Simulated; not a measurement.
# square Bi₂Pd monolayer: simulated valence spectra at two photon energies

Square Bi₂Pd monolayer, with a = 3.216 Å in the plane. A PBEsol calculation by the program (a plane-wave cutoff of 420 eV and 12 × 12 × 1 k-points). Each shell's density of states is weighted with its atomic cross section and its angular factor (unpolarised light, analyser at 45°) and broadened (Gaussian of 0.6 eV, Lorentzian of 0.05 eV growing by 0.05 eV per eV of depth). Atoms further below the surface count less.

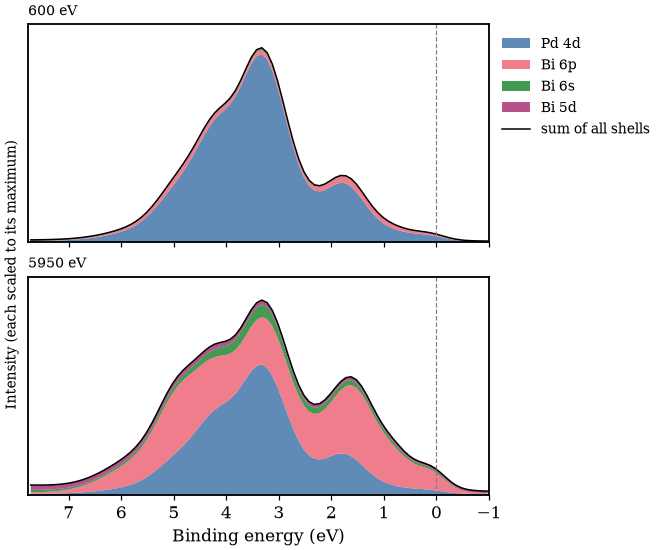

At 600 eV the plotted intensity is nearly all Pd 4d (92 %). At 5950 eV the plotted intensity is a mix of Bi 6p (45 %) and Pd 4d (45 %). The share of Bi 6p grows the most on going to the higher photon energy. Between 600 and 5950 eV the cross section per electron falls by a factor of 790 for Pd 4d and of 40 for Bi 6p. Other strong lines lie outside the plot: Bi 6s at 11.4 eV (with 5950 eV photons) and Bi 5d at 23.1 eV. Measured levels of such inner shells lie deeper. Spin–orbit coupling, left out here, splits the Bi 5d line.

Measured spectra hold satellites and a background too, and their peaks are shifted by self-energy effects. Spin–orbit coupling is left out. It splits the 6p states of Bi by over 1 eV, so the real states there look different. The Bi 5d level splits in two as well.

Run time: 7 s on 8 threads of Arm Neoverse N1, shared host (SCF, states at listed k-points, fields at the nuclei and DOS, PBEsol, Bi2Pd, 3 atoms, k-mesh 12×12×1, cutoff 420 eV).
